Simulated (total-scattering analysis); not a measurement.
# Aqueous LiBr at different concentrations

Shown are three simulated samples of aqueous LiBr at 300 K that differ in molality. The method: classical molecular dynamics, Joung-Cheatham ions (J. Phys. Chem. B 112, 9020 (2008)); SPC/E water (Berendsen, Grigera and Straatsma, J. Phys. Chem. 91, 6269 (1987)). Each curve is an average over some 12 ps.

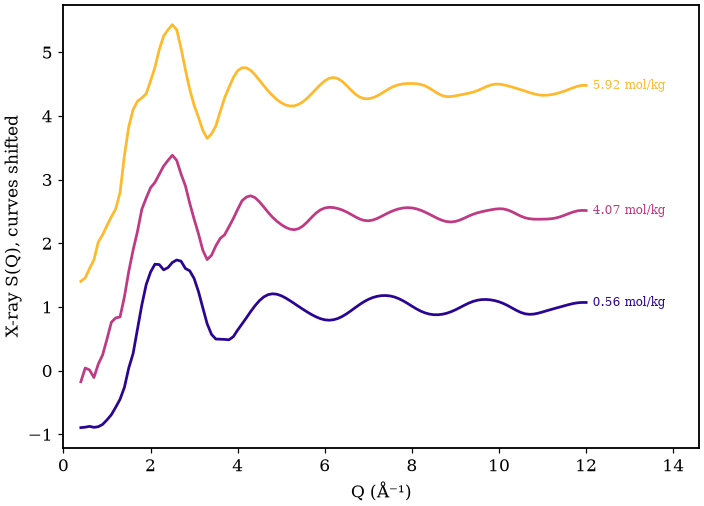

| molality (mol/kg) | density (g/cm³) | highest peak of S(Q) (Å⁻¹) | S there |
| --- | --- | --- | --- |
| 0.56 | 1.03 | 2.64 | 1.75 |
| 4.07 | 1.18 | 2.50 | 1.93 |
| 5.92 | 1.27 | 2.53 | 2.05 |

The density rises by 23 % from 0.56 mol/kg to 5.92 mol/kg. The highest peak of the X-ray S(Q) goes from 1.75 to 2.05. S(Q) may fall below zero in this (Faber–Ziman) form, because a smooth part from the difference between the atoms, ⟨f²⟩ − ⟨f⟩², is taken off first.

Measured cost of this study's runs, whether or not they are used above (LAMMPS, dynamics of 21800 steps in all), all on 1 thread of Arm Neoverse V2, shared host:

| formula | atoms | wall time |
| --- | --- | --- |
| LiH200BrO100 | 906 | 71 s |
| Li11H300Br11O150 | 944 | 70 s |
| Li8H150Br8O75 | 964 | 67 s |
